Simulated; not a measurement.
# C_Mg in MgO (Fm-3m), charge −1, part 2 of 2

How does the lattice of MgO (Fm-3m) respond to C_Mg at charge −1, and which states lie at the filling edge? The model is a cell of 54 host atoms with 1 Mg taken out and 1 C put in.

Plane-wave PAW DFT, r2SCAN; relaxation and single points of a defect supercell at fixed charge in a uniform background.

So far: Set-up; Geometry, r2SCAN.

**2. Geometry, r2SCAN (continued)**

Level of this step: plane-wave PAW DFT, r2SCAN; relaxation of all atoms of a defect supercell at fixed charge in a uniform background; PAW set soft_1.

Step by step (22 of 28):

```
step  energy less that of the first step (eV)  largest force component (eV/Å)
   1                                   0.0000                          2.9107
   2                                  -1.7738                          1.2987
   4                                  -2.4083                          0.2786
   5                                  -2.4410                          0.3435
   6                                  -2.5819                          0.7982
   7                                  -2.8104                          0.9254
   9                                  -3.3478                          0.4422
  10                                  -3.3710                          1.2041
  11                                  -3.3827                          0.8420
  13                                  -3.4068                          0.0575
  14                                  -3.4073                          0.0663
  15                                  -3.4081                          0.0538
  16                                  -3.4091                          0.0629
  18                                  -3.4128                          0.2441
  19                                  -3.4155                          0.3518
  20                                  -3.4177                          0.3390
  22                                  -3.4204                          0.3494
  23                                  -3.4251                          0.1909
  24                                  -3.4277                          0.0463
  25                                  -3.4282                          0.0280
  27                                  -3.4284                          0.0112
  28                                  -3.4284                          0.0109
```

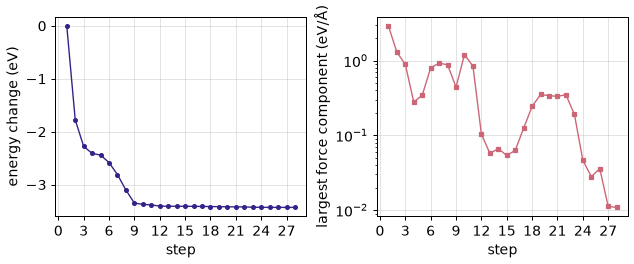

Energy and largest force along the relaxation.

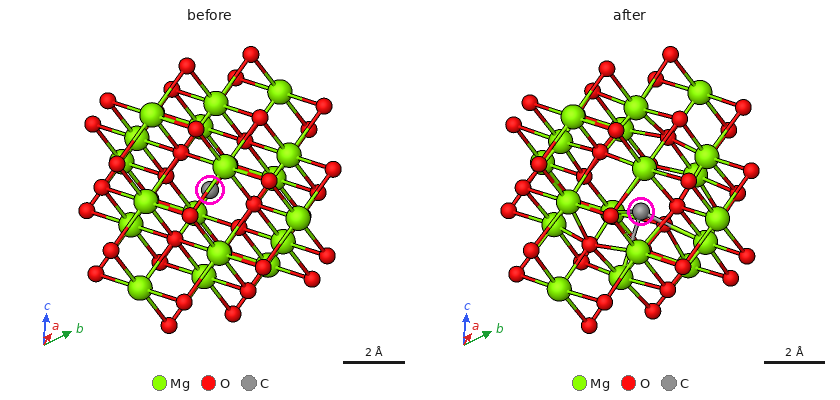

Before and after: the atoms that start within 5 Å of the centre. C51, which moves most, is ringed if it is among them.

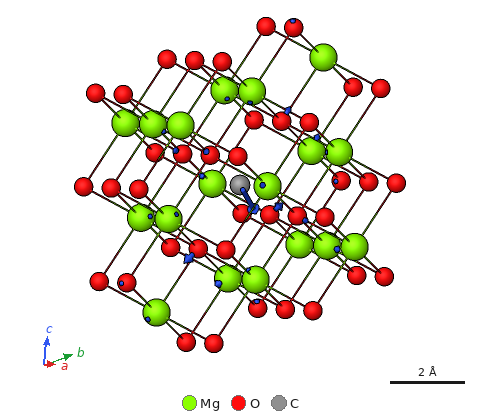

Displacements in the relaxation from the typed sites near the centre, exaggerated, the mean shift taken out; the longest in the cell stands for 0.97 Å.

The atoms that moved most (Å, from the sites as typed, ahead of the random displacement, the mean shift of all atoms taken out):

```
atom      dx      dy      dz  length
 C51  -0.163  -0.951   0.010   0.965
 O44  -0.294   0.101  -0.001   0.311
 O32   0.235  -0.090   0.012   0.252
 O34   0.203   0.019   0.000   0.204
Mg49  -0.132   0.118   0.001   0.177
Mg21   0.151   0.055   0.000   0.161
Mg37   0.014   0.021   0.139   0.141
 O28  -0.002  -0.019  -0.140   0.141
```

The largest force component ends at 0.0109 eV/Å, within the tolerance of 0.02 eV/Å. The energy fell by 3.43 eV, counted from the randomly displaced start.

Neighbours of C51 at the end:

```
atom  distance (Å)
 O32         1.305
Mg49         2.317
 O50         2.419
 O28         2.443
 O44         2.470
Mg37         2.509
Mg33         2.523
 O34         2.653
Mg21         2.655
```

Among the atoms that came to bonding distance: O32–C51 1.30 Å (from 2.10).

**3. Single point**

Defect states can disperse in a cell of this size, so the energy is taken again at a 2×2×2 shifted mesh, on the relaxed structure. This run also reports how far each state near the gap is spread, and the spin density at the nuclei.

The sampling is now a 2×2×2 shifted mesh.

qm1_M1.point/input.yaml

```yaml
crystal:
  checkpoint: "../qm1_M1.relax.run"
  host: checkpoint
total_charge: -1
basis:
  ecutwfc: 500
  xc_grid: 2
hamiltonian:
  xc: r2scan
  pseudopotentials: { kind: paw, paw: { folder: soft_1 } }
kpoints:
  mp_grid: { grid: [2, 2, 2], shift: [0.5, 0.5, 0.5] }
magnetization:
  spin_polarized: true
  initial_magnetization: 1
  spin_locking: { lock_magnetization: hard }
scf:
  occupations: { method: fermi_dirac, width: 0.01 }
  max_iter: 80
output:
  forces: true
  eigenvalues: true
  charged_corrections:
    epsilon: 3.24
    static_epsilon: 10.37
    defect_position: [0.666667, 0.666667, 0.333333]
  eigenstates: { localisation: true }
  populations: true
  efg: {}
checkpoint:
  read: "../qm1_M1.relax.run"
  write: "../qm1_M1.point.run"
  compress: false
  write_wavefunctions: false
  write_every: 100000
```

Started as:

```console
$ dft run input.yaml --threads 4 --pin off --max-ram 7536MiB --backend cpu --events-out ev --progress --plain --runs-dir out
```

Numbers of over 12 decimals in the logs are rounded to 6 here.

The program printed:

```text
[...]
crystal.checkpoint: the structure is that of <dir>, a `relax` run, at its step 28: its result, under r2scan at a charge of -1 e; 54 atoms read, 0 with a starting moment; crystal.structure_sha256 for this input is
[...]
Crystal: 54 atoms, lattice volume = 502.776 Å³
Basis set: ecut = 500 eV, 12675 PW (Γ), exchange–correlation on 144×144×144 points (8 copies of the dense FFT grid, shifted against one another)
Bands: 268, of which v1, the nominal top of the filled ones, is band 214 counted from 1 (213 counted from 0)
Symmetry: 1 space group operations
[...]
k-points: 4 of 8 (time reversal used)
[...]
Stability of the state it starts from, as read at its close in the collinear treatment: not read, because the mixer in use, unlike msr1, does not test its closes by its own steps (another_mixer); its run was given moments
Starting moments: Σ|m| = 1 μB on 54 of 54 sites; this step starts from the density that it was given
[...]
SCF iter  12: F=-65758.747816 eV  HF=-65758.747816 eV  |F-HF|=3.80e-9  |Δ(HF+E_count)|=   3.02e-8  Δρ=1.07e-6 (↑1.07e-6 ↓4.55e-7)  dr2=2.91e-9  dr2_τ=5.86e-11  dr2_m=1.06e-9  M=1.000 μB ∫|m|=1.110 μB  ethr=1.57e-12  ⟨swp⟩=5.2  Hψ=6424  notcnv=0
SCF 1 converged in 12 iterations: F = -65758.747816 eV  dr2 = 2.91e-9
[...]
this state was not tested for a lower state beside it, because the mixer in use, unlike msr1, does not test its closes by its own steps (another_mixer; see scf.mixing.algorithm and scf.lower_state_search)
SCF converged after 12 iterations
Magnetization: 1.0000 μB (214.0000 up, 213.0000 down)
Absolute magnetization: 1.1088 μB (∫|ρ↑−ρ↓|, with the PAW one-centre terms)
[...]
Per-site moments (μB) at R_I (Å): [(1.109384146672953e-5, 0.816407), (0.00342055, 0.853099), (-1.5013130876246823e-5, 0.863650), [... 51 left out ...]
Free energy (F): -65758.747816 eV
[...]
Internal energy: -65758.747816 eV  (E = F + TS)
E sigma→0 (E₀):  -65758.747816 eV
Fermi energy:    11.253878 (↑ 11.253878, ↓ 10.502963) eV
[...]
--- Forces (eV/Å), atoms counted from 1 ---
  atom   1  Mg    -0.00148122    -0.00006553    -0.00990544
  atom   2  O      0.01065549     0.00156410    -0.00010589
  [... 12 atoms left out ...]
  atom  15  Mg     0.00709941    -0.01185051     0.00553641
  [... 12 atoms left out ...]
  atom  28  O      0.01304122     0.04337495     0.00431093
  [... 3 atoms left out ...]
  atom  32  O     -0.03613013    -0.14194257    -0.03180048
  [... 1 atom left out ...]
  atom  34  O     -0.01328128    -0.00369290    -0.01250526
  [... 9 atoms left out ...]
  atom  44  O     -0.02530775    -0.01598178    -0.00369464
  [... 1 atom left out ...]
  atom  46  O     -0.01066483    -0.02129727    -0.01195929
  atom  47  Mg     0.00235514     0.00238224     0.01339285
  [... 2 atoms left out ...]
  atom  50  O     -0.00520230     0.02245753     0.03409899
  atom  51  C      0.01262506     0.05852711    -0.02223589
  [... 1 atom left out ...]
  atom  53  Mg     0.00484661     0.00005844     0.00647961
  [... 1 atom left out ...]
  max |Σ_I F_I| component: 2.37e-2 eV/Å
--- PAW observables at the nuclei: V_zz in 10²¹ V/m², potentials from the cell's mean, atoms counted from 1 ---
  [... 28 lines on atoms farther from the defect left out ...]
  atom  15  Mg V_zz =    -0.469257   η = 0.5012   by run symmetry: allowed
            electrostatic potential = -1105.394242 V   contact ρ = 7811.556942 e/Å³   contact ρ_s (e/Å³): all electrons -0.000118, valence -0.000116
  [... 24 lines on atoms farther from the defect left out ...]
  atom  28  O  V_zz =    -2.012552   η = 0.9020   by run symmetry: allowed
[...]
atom  32  O  V_zz =    -8.405633   η = 0.2213   by run symmetry: allowed
[...]
atom  34  O  V_zz =    -3.122444   η = 0.1308   by run symmetry: allowed
[...]
atom  44  O  V_zz =    -4.698221   η = 0.0879   by run symmetry: allowed
[...]
atom  46  O  V_zz =    -2.596070   η = 0.0736   by run symmetry: allowed
[...]
atom  47  Mg V_zz =    -0.480010   η = 0.4916   by run symmetry: allowed
[...]
atom  50  O  V_zz =    +1.997048   η = 0.9621   by run symmetry: allowed
[...]
atom  51  C  V_zz =    +8.786098   η = 0.4022   by run symmetry: allowed
[...]
atom  53  Mg V_zz =    -0.532778   η = 0.6368   by run symmetry: allowed
[...]
--- Charged-cell corrections in eV (Makov–Payne, q = -1.000 e, ε = 3.240 of the electrons, 10.370 with the ions) ---
[...]
E_corr1          = +0.807157  (monopole, q²α_M/2εL)
  F Makov-Payne    = n/a  (the rows are of the electrons' constant alone; dft place-levels tells what screens the charge)
[...]
--- Band table (eV; the first three rows and the last of 8) ---
[...]
[... further k-points left out ...]
--- Löwdin populations: 54 sites ---
  site symbol       q [e]    m [muB]
     0     Mg      8.4401     0.0001
     1      O      7.4305     0.0023
  [... 12 atoms left out ...]
    14     Mg      8.4351    -0.0001
  [... 12 atoms left out ...]
    27      O      7.3675     0.0009
  [... 3 atoms left out ...]
    31      O      6.7034     0.1183
  [... 1 atom left out ...]
    33      O      7.4206     0.0290
  [... 9 atoms left out ...]
    43      O      7.4210     0.0342
  [... 1 atom left out ...]
    45      O      7.4387     0.0010
    46     Mg      8.4352    -0.0001
  [... 2 atoms left out ...]
    49      O      7.3607     0.0006
    50      C      4.2493     0.7877
  [... 1 atom left out ...]
    52     Mg      8.4358    -0.0001
  [... 1 atom left out ...]
  spilling = 0.008638 (of n_electrons = 427.000000)
```

Wall time 3.3 min (4 threads of Arm Neoverse V1, shared host); peak memory 3.8 GiB.

Reading the cycles: dr2 is the Hartree energy of the density residual (eV), the measure of convergence; HF is the Harris–Foulkes estimate of the energy, which meets the free energy F at convergence.

Under r2SCAN at a 2×2×2 shifted mesh the largest force component on this structure is 0.14 eV/Å, so it isn't at rest in these settings.

From eigenstates.tsv, first k-point; energies on the run's zero. The participation number counts the atoms that a state is spread over, of 54; bands count from 0.

| spin | band | energy (eV) | occupation | participation | largest share on | share |
| --- | --- | --- | --- | --- | --- | --- |
| down | 207 | 7.299 | 1.00 | 12.4 | O34 | 0.18 |
| down | 208 | 7.366 | 1.00 | 11.3 | O44 | 0.20 |
| down | 209 | 7.590 | 1.00 | 12.0 | O34 | 0.15 |
| down | 210 | 7.658 | 1.00 | 12.1 | O44 | 0.19 |
| down | 211 | 7.694 | 1.00 | 7.2 | O46 | 0.28 |
| down | 212 | 8.586 | 1.00 | 5.1 | C51 | 0.32 |
| down | 213 | 12.214 | 0.00 | 2.7 | C51 | 0.58 |
| down | 214 | 13.093 | 0.00 | 2.8 | C51 | 0.58 |
| down | 215 | 13.853 | 0.00 | 52.1 | C51 | 0.03 |
| down | 216 | 15.671 | 0.00 | 50.1 | O54 | 0.03 |
| down | 217 | 16.224 | 0.00 | 40.3 | O32 | 0.07 |
| up | 208 | 7.333 | 1.00 | 11.9 | O44 | 0.19 |
| up | 209 | 7.545 | 1.00 | 11.1 | O34 | 0.16 |
| up | 210 | 7.631 | 1.00 | 13.8 | O44 | 0.16 |
| up | 211 | 7.662 | 1.00 | 7.3 | O46 | 0.32 |
| up | 212 | 8.169 | 1.00 | 6.3 | O44 | 0.27 |
| up | 213 | 10.524 | 1.00 | 2.7 | C51 | 0.58 |
| up | 214 | 11.885 | 0.00 | 2.7 | C51 | 0.58 |
| up | 215 | 13.823 | 0.00 | 52.3 | O6 | 0.03 |
| up | 216 | 15.646 | 0.00 | 50.0 | O54 | 0.03 |
| up | 217 | 16.162 | 0.00 | 36.4 | O32 | 0.08 |
| up | 218 | 16.296 | 0.00 | 45.1 | O20 | 0.04 |

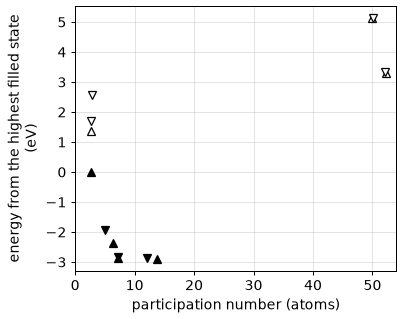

States next to the filling edge at the first k-point: energy against spread. Filled marks are occupied, open marks empty; triangles up and down are the spins.

Under r2SCAN at the first k-point of a 2×2×2 shifted mesh, the highest filled state is spin up, spread over 3 of 54 atoms, and the lowest empty one, 1.36 eV above it, is spin up, spread over 3 of 54 atoms.

Valence electrons by atom (Löwdin), nearest atoms first, with the excess over far atoms of the same element, which can also hold differences between inequivalent host sites (the log counts sites from 0):

| atom | distance from the centre (Å) | electrons | excess |
| --- | --- | --- | --- |
| C51 | 0.97 | 4.249 | - |
| O32 | 2.21 | 6.703 | -0.726 |
| O46 | 2.22 | 7.439 | 0.009 |
| O50 | 2.23 | 7.361 | -0.069 |
| O28 | 2.25 | 7.367 | -0.062 |
| O34 | 2.31 | 7.421 | -0.009 |
| O44 | 2.40 | 7.421 | -0.009 |
| Mg15 | 2.87 | 8.435 | -0.003 |

The largest moments in the atoms' spheres: C51 0.26, O32 0.09, O44 0.04, O34 0.03, Mg49 0.01, O54 0.00 μB.

Isotropic hyperfine couplings from the contact spin densities (Fermi contact term with core polarisation, no dipolar part), the largest:

```
atom  isotope  distance from the centre (Å)  contact spin density (e/Å³)  A (MHz)
 C51      13C                          0.97                        0.610    101.6
 O34      17O                          2.31                        0.357    -32.0
 O44      17O                          2.40                        0.333    -29.9
 O32      17O                          2.21                        0.258    -23.2
Mg49     25Mg                          2.99                        0.266    -10.8
 O54      17O                          3.61                       0.0457     -4.1
 O26      17O                          3.61                       0.0406     -3.6
Mg21     25Mg                          3.05                       0.0887     -3.6
  O2      17O                          4.63                       0.0373     -3.3
Mg19     25Mg                          4.24                       0.0693     -2.8
```

From the caveats of place-levels on the r2SCAN run of this state at a 2×2×2 shifted mesh, each cut to its opening words:

- charge −1 (1 μB): its alignment with the host at atomic sites is doubtful: the cell is too small to show whether the defect's potential has decayed: take a larger one
- charge −1 (1 μB): flagged: stability check not made

**4. What came out**

```
charge                                                                 : −1
total moment                                                           : 1.00 μB, locked in the input
energy gained in the first finished relaxation of this state as set up : 3.43 eV, from the randomly displaced start
largest displacement from the ideal sites                              : 0.97 Å
neighbours of C51                                                      : O 1.30, Mg 2.32, O 2.42, O 2.44, O 2.47, Mg 2.51, Mg 2.52 Å
correction by place-levels, image charge and alignment (r2SCAN)        : 0.41 eV
move of C51 off its site                                               : 0.96 Å
highest filled state at the first k-point                              : spin up, spread over 3 of 54 atoms
lowest empty state at the first k-point                                : 1.36 eV above it, spin up, spread over 3 of 54 atoms
largest contact hyperfine coupling                                     : 102 MHz (13C, C51)
```

At charge −1 the cell relaxes by 3.43 eV from its start (a figure that depends in part on that start) in its first finished relaxation; after the last one (r2SCAN) atoms stand up to 0.97 Å from the ideal sites; at the first k-point the highest filled state is spread over 3 of 54 atoms and the lowest empty one lies 1.36 eV above it. place-levels (r2SCAN) holds charge −1 at 1 μB, and puts (0/−1) at 4.17 eV above the valence top, with a gap of 5.68 eV. The energy fell by 3.428 eV from the randomly displaced start; against the sites as typed, C51 ends farthest off, by 0.97 Å, once the mean shift is taken out. C51 ends 0.97 Å from where it was put, so the defect's name tells the start alone. Against a neutral run at the same places, place-levels reads the difference in charge as narrow (0.92 Å where it is widest against the cell, wide from 1.26 Å); the carrier so read can be that of either run. Keep in mind: the images are only 8.9 Å apart; r2SCAN makes the gap too small and tends to spread out bound carriers; force components of up to 0.14 eV/Å remain in a run at the final settings.

[Logs are printed without paths, hosts, clocks, repeated set-up lines and the standing remarks that a program may print on its own settings, such as how far it seeks lower states.]

[Hosts, paths, dates, database ids (printed as entryN), source tags and the programs' standing remarks are cut or masked in the printed files.]

[A defect's name tells the site on which it was built; relaxed atoms can leave that site.]

[For some hosts the program warned that the k-mesh of the response run may be too coarse for force constants and the static dielectric constant; such warnings are not shown here.]
